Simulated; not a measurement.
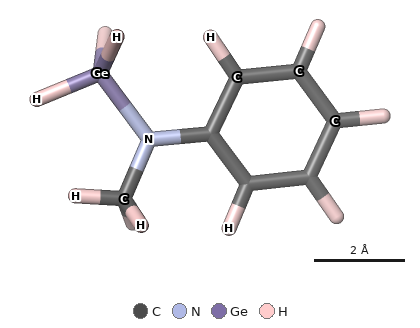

Figure 1. The input geometry (stick view, seen on its broad side). Sticks mark near contacts. Bond lengths as drawn: C–C 1.38 to 1.40 Å, C–H 1.08 to 1.10 Å, C–N 1.38 to 1.44 Å, Ge–H 1.53 to 1.54 Å and Ge–N 1.85 Å.

# C$_{7}$H$_{11}$GeN: molecular dynamics (part 1 of 2)

The run: molecular dynamics of C$_{7}$H$_{11}$GeN. Method and program: RKS r2SCAN/6-31G*.

The geometry comes from this level: PBE0-D4/def2-TZVP.

**Output**
```
Functional definition: r2SCAN
  name "r2SCAN"
  cite "Furness, Kaplan, Ning, Perdew & Sun, J. Phys. Chem. Lett. 11, 8208 (2020) doi:10.1021/acs.jpclett.0c02405"
  cite "Furness, Kaplan, Ning, Perdew & Sun, J. Phys. Chem. Lett. 11, 9248 (2020) doi:10.1021/acs.jpclett.0c03077"
  parent r2scan
  parameter k0 = 0.174
  parameter k1 = 0.065
  parameter a1 = 4.9479
  exchange = r2scan_x(k0 = k0, k1 = k1, a1 = a1)
  correlation = r2scan_c
2172 factors; their error is unknown
mean field evaluation 1: about -65421.9673 eV, gradient 6.8e1 eV
mean field evaluation 2: about -65409.5757 eV, gradient 9.8e1 eV
mean field evaluation 4: about -65432.6155 eV, gradient 9.6e0 eV
mean field evaluation 8: about -65432.8638 eV, gradient 4.3e-1 eV
mean field evaluation 16: about -65432.7074 eV, gradient 4.7e-3 eV
mean field -65432.70741735 eV, -2404.6076457055 hartree, gradient 7.6e-5 eV, S^2 0.000000; 0 other end points of the search recorded, 0 dependent functions left out
the calculation of the forces begins
reference -65432.70742992 eV, -2404.6076461676 hartree; 46, 46 occupied and 131, 131 virtual orbitals, 2172 factors
md step     0: t =     0.00 fs  T =   300.0 K  F+E_penalty+E_count = -65432.70741735 eV  E_kin = 0.698004 eV  conserved = -65432.00941335 eV  (32 SCF iters)
these checks for a lower state are left out or cut short: starts, cluster_reference, orbital_swaps, neighbouring_geometries, increment
2172 factors; their error is unknown
mean field -65432.69704353 eV, -2404.6072644747 hartree, gradient 1.6e-5 eV, S^2 0.000000; 0 other end points of the search recorded, 0 dependent functions left out
the calculation of the forces begins
reference -65432.69705612 eV, -2404.6072649374 hartree; 46, 46 occupied and 131, 131 virtual orbitals, 2172 factors
md step     1: t =     0.50 fs  T =   295.6 K  F+E_penalty+E_count = -65432.69704353 eV  E_kin = 0.687806 eV  conserved = -65432.00923728 eV  (34 SCF iters)
[... from here on the SCF iterations and repeated set-up lines of each step are left out, up to the last step ...]
md step     2: t =     1.00 fs  T =   282.5 K  F+E_penalty+E_count = -65432.66610164 eV  E_kin = 0.657311 eV  conserved = -65432.00879107 eV  (34 SCF iters)
md step     3: t =     1.50 fs  T =   263.6 K  F+E_penalty+E_count = -65432.62145542 eV  E_kin = 0.613232 eV  conserved = -65432.00822691 eV  (34 SCF iters)
md step     4: t =     2.00 fs  T =   242.5 K  F+E_penalty+E_count = -65432.57189379 eV  E_kin = 0.564196 eV  conserved = -65432.00770739 eV  (34 SCF iters)
md step     5: t =     2.50 fs  T =   222.7 K  F+E_penalty+E_count = -65432.52558886 eV  E_kin = 0.518254 eV  conserved = -65432.00735456 eV  (34 SCF iters)
md step     6: t =     3.00 fs  T =   206.7 K  F+E_penalty+E_count = -65432.48815352 eV  E_kin = 0.480967 eV  conserved = -65432.00722240 eV  (33 SCF iters)
md step     7: t =     3.50 fs  T =   195.3 K  F+E_penalty+E_count = -65432.46174702 eV  E_kin = 0.454508 eV  conserved = -65432.00729702 eV  (33 SCF iters)
md step     8: t =     4.00 fs  T =   188.2 K  F+E_penalty+E_count = -65432.44524343 eV  E_kin = 0.437811 eV  conserved = -65432.00751997 eV  (33 SCF iters)
md step     9: t =     4.50 fs  T =   183.7 K  F+E_penalty+E_count = -65432.43515090 eV  E_kin = 0.427465 eV  conserved = -65432.00780980 eV  (33 SCF iters)
md step    10: t =     5.00 fs  T =   180.1 K  F+E_penalty+E_count = -65432.42692039 eV  E_kin = 0.419008 eV  conserved = -65432.00807978 eV  (33 SCF iters)
md step    11: t =     5.50 fs  T =   175.5 K  F+E_penalty+E_count = -65432.41637818 eV  E_kin = 0.408355 eV  conserved = -65432.00824146 eV  (34 SCF iters)
md step    12: t =     6.00 fs  T =   169.0 K  F+E_penalty+E_count = -65432.40113761 eV  E_kin = 0.393192 eV  conserved = -65432.00822170 eV  (34 SCF iters)
md step    13: t =     6.50 fs  T =   160.8 K  F+E_penalty+E_count = -65432.38172326 eV  E_kin = 0.374071 eV  conserved = -65432.00799188 eV  (34 SCF iters)
md step    14: t =     7.00 fs  T =   152.5 K  F+E_penalty+E_count = -65432.36192486 eV  E_kin = 0.354725 eV  conserved = -65432.00760905 eV  (33 SCF iters)
md step    15: t =     7.50 fs  T =   146.6 K  F+E_penalty+E_count = -65432.34780966 eV  E_kin = 0.341065 eV  conserved = -65432.00722820 eV  (33 SCF iters)
md step    16: t =     8.00 fs  T =   145.6 K  F+E_penalty+E_count = -65432.34528406 eV  E_kin = 0.338800 eV  conserved = -65432.00704887 eV  (34 SCF iters)
md step    17: t =     8.50 fs  T =   150.6 K  F+E_penalty+E_count = -65432.35706169 eV  E_kin = 0.350514 eV  conserved = -65432.00720382 eV  (33 SCF iters)
md step    18: t =     9.00 fs  T =   160.6 K  F+E_penalty+E_count = -65432.38068529 eV  E_kin = 0.373779 eV  conserved = -65432.00766792 eV  (33 SCF iters)
md step    19: t =     9.50 fs  T =   172.6 K  F+E_penalty+E_count = -65432.40894133 eV  E_kin = 0.401564 eV  conserved = -65432.00826009 eV  (56 SCF iters)
md step    20: t =    10.00 fs  T =   182.6 K  F+E_penalty+E_count = -65432.43260958 eV  E_kin = 0.424888 eV  conserved = -65432.00874333 eV  (35 SCF iters)
md step    21: t =    10.50 fs  T =   187.5 K  F+E_penalty+E_count = -65432.44408199 eV  E_kin = 0.436313 eV  conserved = -65432.00894353 eV  (35 SCF iters)
md step    22: t =    11.00 fs  T =   185.9 K  F+E_penalty+E_count = -65432.44008241 eV  E_kin = 0.432607 eV  conserved = -65432.00881156 eV  (35 SCF iters)
md step    23: t =    11.50 fs  T =   178.6 K  F+E_penalty+E_count = -65432.42249667 eV  E_kin = 0.415582 eV  conserved = -65432.00841786 eV  (35 SCF iters)
md step    24: t =    12.00 fs  T =   168.1 K  F+E_penalty+E_count = -65432.39734347 eV  E_kin = 0.391108 eV  conserved = -65432.00790569 eV  (35 SCF iters)
md step    25: t =    12.50 fs  T =   157.7 K  F+E_penalty+E_count = -65432.37256479 eV  E_kin = 0.366964 eV  conserved = -65432.00743588 eV  (35 SCF iters)
md step    26: t =    13.00 fs  T =   150.6 K  F+E_penalty+E_count = -65432.35550190 eV  E_kin = 0.350363 eV  conserved = -65432.00713888 eV  (35 SCF iters)
md step    27: t =    13.50 fs  T =   148.7 K  F+E_penalty+E_count = -65432.35083108 eV  E_kin = 0.345918 eV  conserved = -65432.00708153 eV  (35 SCF iters)
md step    28: t =    14.00 fs  T =   152.4 K  F+E_penalty+E_count = -65432.35947753 eV  E_kin = 0.354565 eV  conserved = -65432.00725961 eV  (35 SCF iters)
md step    29: t =    14.50 fs  T =   160.6 K  F+E_penalty+E_count = -65432.37865561 eV  E_kin = 0.373589 eV  conserved = -65432.00760940 eV  (35 SCF iters)
these checks for a lower state are left out or cut short: starts, cluster_reference, orbital_swaps, neighbouring_geometries, increment
2172 factors; their error is unknown
mean field evaluation 256: about -65432.4022 eV, gradient 6.1e-1 eV
mean field -65432.40286133 eV, -2404.5964534781 hartree, gradient 1.5e-5 eV, S^2 0.000000; 0 other end points of the search recorded, 0 dependent functions left out
the calculation of the forces begins
reference -65432.40287404 eV, -2404.5964539453 hartree; 46, 46 occupied and 131, 131 virtual orbitals, 2172 factors
2172 factors; their error is unknown
mean field evaluation 288: about -65432.4029 eV, gradient 6.5e-4 eV
mean field -65432.40286133 eV, -2404.5964534781 hartree, gradient 1.5e-5 eV, S^2 0.000000; 1 other end points of the search recorded, 0 dependent functions left out
the calculation of the forces begins
reference -65432.40287404 eV, -2404.5964539453 hartree; 46, 46 occupied and 131, 131 virtual orbitals, 2172 factors
md step    30: t =    15.00 fs  T =   170.9 K  F+E_penalty+E_count = -65432.40286133 eV  E_kin = 0.397586 eV  conserved = -65432.00803297 eV  (57 SCF iters)
```

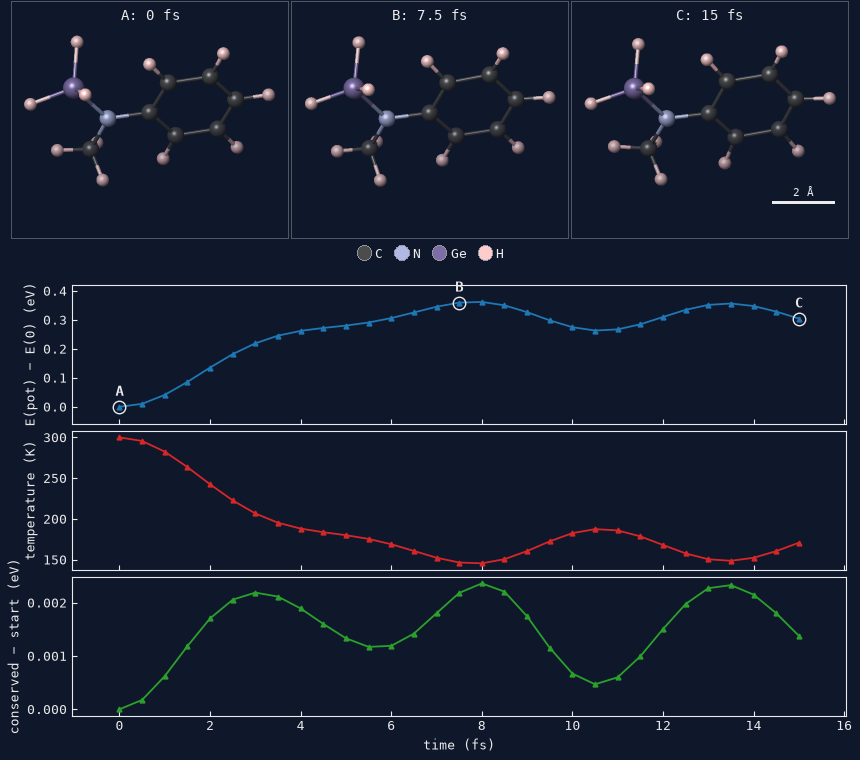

Figure 2. Frames of the molecular dynamics (ball-and-stick, seen at a tilt) above the curves, on which the letters mark them. The trajectory kept here has 31 frames over 15 fs. The temperature starts at 300 K, ranges from 146 to 300 K and averages 164 K over the second half. The potential energy ends 0.305 eV above its first value. The conserved quantity stays within 0.0024 eV. After an unweighted best fit of the last frame on the first, the root-mean-square displacement is 0.12 Å, and H13 has moved furthest (0.22 Å).

```
Total energy: -65432.40287404 eV, -2404.5964539453 hartree
Atom 0 at     0.661798    -0.342777    -2.330645 Å, force     0.195555    -0.964171     0.297155 eV/Å
Atom 1 at     0.822280    -0.488194    -0.874975 Å, force     0.116921     0.368048    -0.254928 eV/Å
Atom 2 at     2.302855    -1.356552    -0.142272 Å, force    -0.547607    -0.437578    -0.482864 eV/Å
Atom 3 at    -0.121737     0.081598    -0.027520 Å, force    -0.447608    -0.240395     0.236523 eV/Å
Atom 4 at    -1.208943     0.843266    -0.509662 Å, force    -1.031523     0.603017     0.894969 eV/Å
Atom 5 at    -2.189378     1.356892     0.410070 Å, force     1.066588     0.001983    -1.544749 eV/Å
Atom 6 at    -2.054016     1.146512     1.785196 Å, force    -0.767822     0.841355    -0.234047 eV/Å
Atom 7 at    -1.014613     0.356650     2.266216 Å, force     0.953036    -0.006387    -0.566314 eV/Å
Atom 8 at    -0.060644    -0.164859     1.376952 Å, force    -0.433977    -0.144856    -0.086625 eV/Å
Atom 9 at     0.601829     0.701947    -2.629887 Å, force     0.563188     0.369631    -0.197869 eV/Å
Atom 10 at    -0.289937    -0.773387    -2.686687 Å, force    -0.002011    -0.215812     0.280719 eV/Å
Atom 11 at     1.479594    -0.923929    -2.833370 Å, force    -0.559845     0.853836     0.268217 eV/Å
Atom 12 at     3.053444    -0.600493     0.961228 Å, force     0.116990     0.245756    -0.187197 eV/Å
Atom 13 at     3.067322    -1.802553    -1.398427 Å, force     0.261577     0.173991     0.122679 eV/Å
Atom 14 at     1.704193    -2.603369     0.502358 Å, force     0.090360    -0.353419     0.250411 eV/Å
Atom 15 at    -1.317913     1.106061    -1.568731 Å, force     0.077792    -0.255588     0.311391 eV/Å
Atom 16 at    -2.980722     2.000034    -0.052310 Å, force     0.531042    -0.565569     0.744152 eV/Å
Atom 17 at    -2.722440     1.713111     2.445970 Å, force     0.097005    -0.498388     0.047555 eV/Å
Atom 18 at    -0.849156     0.213586     3.331249 Å, force    -0.207904    -0.102446     0.057040 eV/Å
Atom 19 at     0.684900    -0.873248     1.754334 Å, force    -0.071756     0.326992     0.043783 eV/Å
Dipole moment:     0.277212    -0.054138    -0.211871 e Å
```

**Trajectory as extended XYZ (Å, eV, eV/Å), 11 of the 31 frames kept, from step=0 to step=30**
```
20
Properties=species:S:1:pos:R:3:forces:R:3 step=0 time_fs=0.0 energy=-65432.70742 temperature=300.0
C     0.6954   -0.2567   -2.2483    0.0298   0.0010  -0.2613
N     0.8391   -0.4514   -0.8259    0.2004  -0.1177  -0.0431
Ge    2.2906   -1.3865   -0.1665    0.1388  -0.0878   0.0429
C    -0.1263    0.0741    0.0115   -0.0089   0.0017   0.0400
C    -1.2291    0.7829   -0.4863   -0.0428   0.0503  -0.3207
C    -2.1849    1.3012    0.3726   -0.2375   0.1529  -0.1119
C    -2.0831    1.1370    1.7439   -0.2266   0.1225   0.2062
C    -0.9956    0.4369    2.2477    0.0083  -0.0281   0.3048
C    -0.0355   -0.0851    1.4029    0.2410  -0.1558   0.1234
H     0.6897    0.8073   -2.5157   -0.0058   0.1483  -0.0210
H    -0.2308   -0.7044   -2.6297   -0.1326  -0.0597  -0.0367
H     1.5290   -0.7250   -2.7709    0.0958  -0.0542  -0.0524
H     3.1259   -0.4958    0.7699    0.0366   0.0113   0.0325
H     3.0965   -1.7814   -1.4103    0.0172  -0.0097  -0.0170
H     1.8235   -2.6332    0.6052    0.0049  -0.0409   0.0288
H    -1.3456    0.9332   -1.5507   -0.0247   0.0270  -0.1585
H    -3.0251    1.8441   -0.0467   -0.1291   0.0844  -0.0756
H    -2.8344    1.5450    2.4086   -0.1216   0.0662   0.1071
H    -0.8898    0.2927    3.3173    0.0233  -0.0268   0.1678
H     0.7989   -0.6257    1.8373    0.1336  -0.0849   0.0448
20
Properties=species:S:1:pos:R:3:forces:R:3 step=3 time_fs=1.5 energy=-65432.62146 temperature=263.6
C     0.6871   -0.2673   -2.2523    1.0122  -0.6727  -0.6997
N     0.8376   -0.4561   -0.8356    0.1297  -0.0380   0.3678
Ge    2.2927   -1.3826   -0.1643   -0.3364  -0.5195   0.2653
C    -0.1268    0.0774    0.0090    0.0626  -0.1113  -0.0455
C    -1.2309    0.7894   -0.4784    0.4727  -0.1436  -1.2643
C    -2.1778    1.3014    0.3675   -1.6322   1.0252   0.3826
C    -2.0844    1.1391    1.7458    0.0861  -0.0131   0.4957
C    -0.9958    0.4222    2.2542   -0.3542   0.4783  -0.6348
C    -0.0396   -0.0872    1.3958    0.3460  -0.4350   0.3059
H     0.7187    0.7788   -2.5194   -0.2352   0.7451  -0.1614
H    -0.2376   -0.7167   -2.6257   -0.1630  -0.0490  -0.1505
H     1.5528   -0.7203   -2.8015   -0.6934   0.0980   0.4777
H     3.1053   -0.5177    0.8046    0.1208   0.0925   0.0306
H     3.0647   -1.7907   -1.4123    0.1918  -0.0238  -0.1149
H     1.7876   -2.6501    0.6051    0.1771   0.2778  -0.1589
H    -1.3150    0.9434   -1.5535   -0.1491   0.0487   0.1160
H    -3.0474    1.8776   -0.0339    0.7478  -0.4860   0.1461
H    -2.8121    1.5791    2.4322    0.0226  -0.0924  -0.2117
H    -0.8720    0.3066    3.3082    0.0534  -0.1812   0.7679
H     0.7766   -0.6684    1.8152    0.1407   0.0003   0.0861
20
Properties=species:S:1:pos:R:3:forces:R:3 step=6 time_fs=3.0 energy=-65432.48815 temperature=206.7
C     0.6806   -0.2789   -2.2576    1.3798  -0.6386  -0.9618
N     0.8362   -0.4608   -0.8448    0.0526   0.0427   0.7026
Ge    2.2946   -1.3788   -0.1619   -0.6811  -0.8171   0.3975
C    -0.1273    0.0806    0.0064    0.1215  -0.2151  -0.1375
C    -1.2318    0.7957   -0.4728    0.8844  -0.2841  -1.9283
C    -2.1735    1.3034    0.3631   -2.3223   1.4684   1.0073
C    -2.0855    1.1412    1.7486    0.3735  -0.1233   0.6543
C    -0.9966    0.4083    2.2596   -0.5586   0.8331  -0.8965
C    -0.0431   -0.0900    1.3892    0.4857  -0.7450   0.5183
H     0.7428    0.7654   -2.5263   -0.4323   0.7848  -0.1795
H    -0.2476   -0.7300   -2.6249   -0.0753   0.0303  -0.1945
H     1.5625   -0.7138   -2.8224   -0.9965   0.0211   0.7012
H     3.0873   -0.5376    0.8400    0.1683   0.1359  -0.0100
H     3.0370   -1.8005   -1.4167    0.3185  -0.0204  -0.1559
H     1.7554   -2.6612    0.6016    0.3116   0.4804  -0.2721
H    -1.2876    0.9546   -1.5541   -0.2694   0.0703   0.2685
H    -3.0546    1.9012   -0.0184    1.0695  -0.7088   0.1275
H    -2.7895    1.6113    2.4513    0.0955  -0.2258  -0.4402
H    -0.8531    0.3167    3.3145    0.0149  -0.2410   0.7179
H     0.7571   -0.7110    1.7948    0.0597   0.1522   0.0813
```

Run time: the run behind this (20 atoms in its input) took 2.4 min of wall time on 4 threads of AMD EPYC 7R13. Launch command: `dft run in.yaml --threads 4 --pin off --events-out ev --progress --plain --max-ram 46080MiB --backend cpu`. The host was shared with other jobs. The program was a development build.
